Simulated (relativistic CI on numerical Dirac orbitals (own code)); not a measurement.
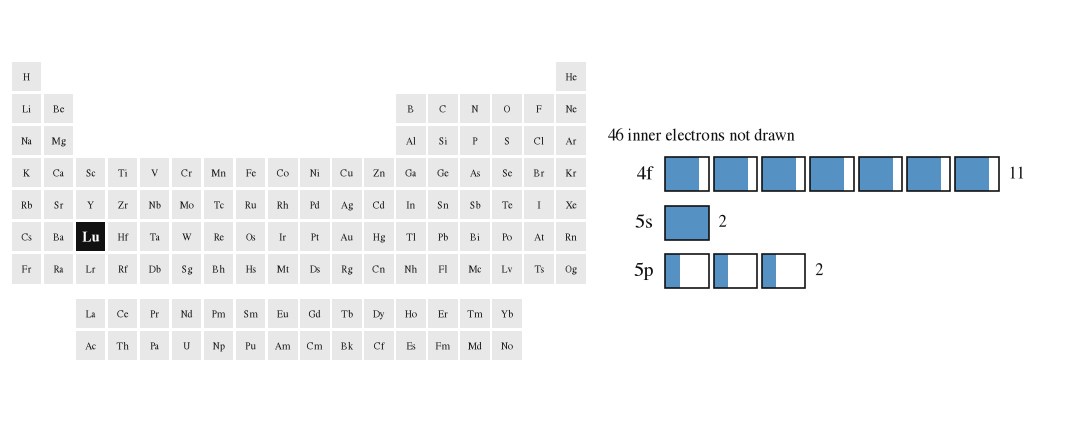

Fig. 1: Left, the place of lutetium in the periodic table; right, the outer shells of the leading configuration of the lowest level: a box for each of the 2l + 1 orbitals, shaded by the share of the shell that is filled, with the electron count at the right.

Relativistic CI calculation, with input and output: Lu¹⁰⁺

Lu¹⁰⁺. Computed at this level: Dirac-Coulomb-Breit CI, KLI orbitals optimised for each configuration, model QED (radiative potential, 1s self-energy scaled to tabulated hydrogen-like ionisation energies), no configuration mixing (relativistic CI on numerical Dirac orbitals, in-house).

Input:
```
atom Lu  Z=71  charge=10  electrons=61
nucleus A=175  rms_radius_fm=5.3700
hamiltonian dirac-coulomb  breit=on  qed=on  c_scale=1
orbitals kli  potential=per-configuration
slater_scale 1
correlation none
mixing off
configurations
  [Kr] 4d10 4f12 5s2 5p
  [Kr] 4d10 4f11 5s2 5p2
  [Kr] 4d10 4f13 5s2
  [Kr] 4d10 4f12 5s 5p2
  [Kr] 4d10 4f14 5s
  [Kr] 4d10 4f12 5s2 5d
  [Kr] 4d10 4f14 5p
  [Kr] 4d10 4f12 5p3
  [Kr] 4d10 4f13 5s 5p
  [Kr] 4d10 4f13 5p2
  [Kr] 4d10 4f12 5s2 5f
  [Kr] 4d10 4f13 5s 5d
  [Kr] 4d10 4f12 5s2 6s
  [Kr] 4d10 4f12 5s2 5g
  [Kr] 4d10 4f11 5s2 5p 6s
  [Kr] 4d10 4f13 5s 6s
end
```

The program writes its results to a structured record and prints no log; tables and figures of this report are taken from that record.

The lowest 30 levels:

| Configuration | Level | E (cm⁻¹) | LS purity (%) | Landé g | Lifetime (s; – stable or not computed) |
| --- | --- | --- | --- | --- | --- |
| 4f¹¹ 5s² 5p² | [(4f₇/₂)⁵] J = 15/2 | 0 | 34 | 1.210 | – |
| 4f¹¹ 5s² 5p² | [(4f₅/₂)⁵ (4f₇/₂)⁶] J = 13/2 | 12,290 | 24 | 1.115 | 1.2×10⁻² |
| 4f¹¹ 5s² 5p² | J = 11/2 (odd, mixed) | 17,800 | 20 | 1.012 | 1.3×10⁻¹ |
| 4f¹¹ 5s² 5p² | [(4f₇/₂)⁵] J = 9/2 | 20,020 | 16 | 1.048 | 5.6×10⁰ |
| 4f¹¹ 5s² 5p² | [(4f₅/₂)⁵ (4f₇/₂)⁶] J = 9/2 | 26,190 | 20 | 1.001 | 3.8×10⁻² |
| 4f¹¹ 5s² 5p² | [(4f₇/₂)⁵] J = 3/2 | 29,780 | 26 | 1.597 | – |
| 4f¹¹ 5s² 5p² | J = 11/2 (odd, mixed) | 30,990 | 22 | 1.139 | 7.0×10⁻³ |
| 4f¹¹ 5s² 5p² | [(4f₅/₂)⁵ (4f₇/₂)⁶] J = 7/2 | 34,600 | 21 | 1.224 | 1.7×10⁻² |
| 4f¹¹ 5s² 5p² | J = 5/2 (odd, mixed) | 36,830 | 27 | 1.057 | 4.2×10⁻¹ |
| 4f¹¹ 5s² 5p² | [(4f₅/₂)⁵ (4f₇/₂)⁶] J = 3/2 | 37,800 | 28 | 0.895 | 5.4×10⁻² |
| 4f¹¹ 5s² 5p² | [(4f₅/₂)⁵ (4f₇/₂)⁶] J = 9/2 | 41,140 | 16 | 1.126 | 7.3×10⁻³ |
| 4f¹¹ 5s² 5p² | [(4f₅/₂)⁵ (4f₇/₂)⁶] J = 15/2 | 43,280 | 27 | 1.067 | 4.8×10⁻³ |
| 4f¹¹ 5s² 5p² | [(4f₅/₂)⁵ (4f₇/₂)⁶] J = 11/2 | 43,800 | 25 | 1.196 | 5.5×10⁻³ |
| 4f¹¹ 5s² 5p² | J = 7/2 (odd, mixed) | 44,130 | 22 | 0.959 | 5.2×10⁻² |
| 4f¹¹ 5s² 5p² | J = 9/2 (odd, mixed) | 45,380 | 18 | 1.069 | 6.2×10⁻³ |
| 4f¹¹ 5s² 5p² | J = 3/2 (odd, mixed) | 52,630 | 18 | 1.015 | 6.4×10⁻³ |
| 4f¹¹ 5s² 5p² | [(4f₅/₂)⁵ (4f₇/₂)⁶] J = 13/2 | 53,200 | 28 | 0.951 | 1.1×10⁻² |
| 4f¹¹ 5s² 5p² | J = 5/2 (odd, mixed) | 53,850 | 36 | 0.588 | 2.7×10⁻² |
| 4f¹¹ 5s² 5p² | [(4f₅/₂)⁵ (4f₇/₂)⁶] J = 1/2 | 54,290 | 48 | 0.577 | 1.2×10⁻² |
| 4f¹¹ 5s² 5p² | J = 5/2 (odd, mixed) | 56,390 | 22 | 1.256 | 7.0×10⁻³ |
| 4f¹¹ 5s² 5p² | [(4f₅/₂)⁴ (4f₇/₂)⁷] J = 7/2 | 57,180 | 22 | 0.947 | 5.8×10⁻³ |
| 4f¹¹ 5s² 5p² | [(4f₅/₂)⁵ (4f₇/₂)⁶] J = 7/2 | 61,690 | 33 | 1.423 | 1.8×10⁻² |
| 4f¹¹ 5s² 5p² | J = 5/2 (odd, mixed) | 61,820 | 19 | 1.215 | 6.7×10⁻³ |
| 4f¹¹ 5s² 5p² | [(4f₅/₂)³] J = 9/2 | 62,880 | 18 | 1.023 | 2.6×10⁻³ |
| 4f¹¹ 5s² 5p² | J = 17/2 (odd, mixed) | 64,350 | 33 | 1.170 | 4.2×10⁻⁴ |
| 4f¹¹ 5s² 5p² | [(4f₅/₂)⁵ (4f₇/₂)⁶] J = 11/2 | 64,390 | 29 | 0.982 | 7.0×10⁻³ |
| 4f¹¹ 5s² 5p² | J = 17/2 (odd, mixed) | 65,230 | 26 | 1.142 | 6.3×10⁻⁴ |
| 4f¹¹ 5s² 5p² | J = 3/2 (odd, mixed) | 68,630 | 29 | 1.125 | 6.7×10⁻³ |
| 4f¹¹ 5s² 5p² | J = 13/2 (odd, mixed) | 69,900 | 27 | 1.065 | 2.7×10⁻³ |
| 4f¹² 5s² 5p | [(4f₇/₂)⁶ 5p₁/₂] J = 11/2 | 71,690 | 71 | 1.222 | 3.3×10⁻¹ |

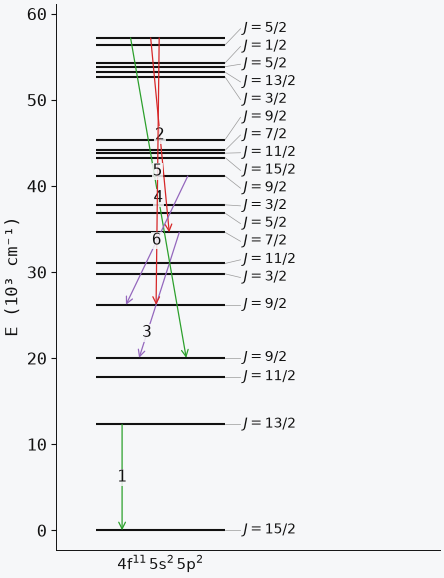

Fig. 2: Levels of Lu¹⁰⁺ with 6 numbered transitions. Rates are at computed energies.

| No. | Upper | Lower | Type | λ (vacuum) | A (s⁻¹) |
| --- | --- | --- | --- | --- | --- |
| 1 | 4f¹¹ 5s² 5p² [(4f₅/₂)⁵ (4f₇/₂)⁶] J = 13/2 | 4f¹¹ 5s² 5p² [(4f₇/₂)⁵] J = 15/2 | M1 | 813.4 nm | 83 |
| 2 | 4f¹¹ 5s² 5p² [(4f₅/₂)⁴ (4f₇/₂)⁷] J = 7/2 | 4f¹¹ 5s² 5p² [(4f₅/₂)⁵ (4f₇/₂)⁶] J = 7/2 | M1 | 442.9 nm | 35 |
| 3 | 4f¹¹ 5s² 5p² [(4f₅/₂)⁵ (4f₇/₂)⁶] J = 7/2 | 4f¹¹ 5s² 5p² [(4f₇/₂)⁵] J = 9/2 | M1 | 685.9 nm | 51 |
| 4 | 4f¹¹ 5s² 5p² [(4f₅/₂)⁴ (4f₇/₂)⁷] J = 7/2 | 4f¹¹ 5s² 5p² [(4f₇/₂)⁵] J = 9/2 | M1 | 269.1 nm | 35 |
| 5 | 4f¹¹ 5s² 5p² [(4f₅/₂)⁴ (4f₇/₂)⁷] J = 7/2 | 4f¹¹ 5s² 5p² [(4f₅/₂)⁵ (4f₇/₂)⁶] J = 9/2 | M1 | 322.6 nm | 48 |
| 6 | 4f¹¹ 5s² 5p² [(4f₅/₂)⁵ (4f₇/₂)⁶] J = 9/2 | 4f¹¹ 5s² 5p² [(4f₅/₂)⁵ (4f₇/₂)⁶] J = 9/2 | M1 | 668.8 nm | 52 |

Line 1 has the largest rate; it falls in the infrared region.

Results in brief:

| quantity | value |
| --- | --- |
| outcome | converged |
| lowest level | 4f¹¹ 5s² 5p² [(4f₇/₂)⁵] J = 15/2 |
| first excited level | 4f¹¹ 5s² 5p² [(4f₅/₂)⁵ (4f₇/₂)⁶] J = 13/2, 12,293 cm⁻¹ |
| levels computed | 2219 |
| SCF iterations | 148 |
| hardware | 1 CPU thread, shared host |
| wall time | 1.2 s |

Remarks:

To bear in mind: low levels that differ in the count of f electrons can be misplaced by several ten thousand cm⁻¹; only a limited list of configurations is included, so lower levels can be missing; the computed lowest level is not the tabulated ground level.
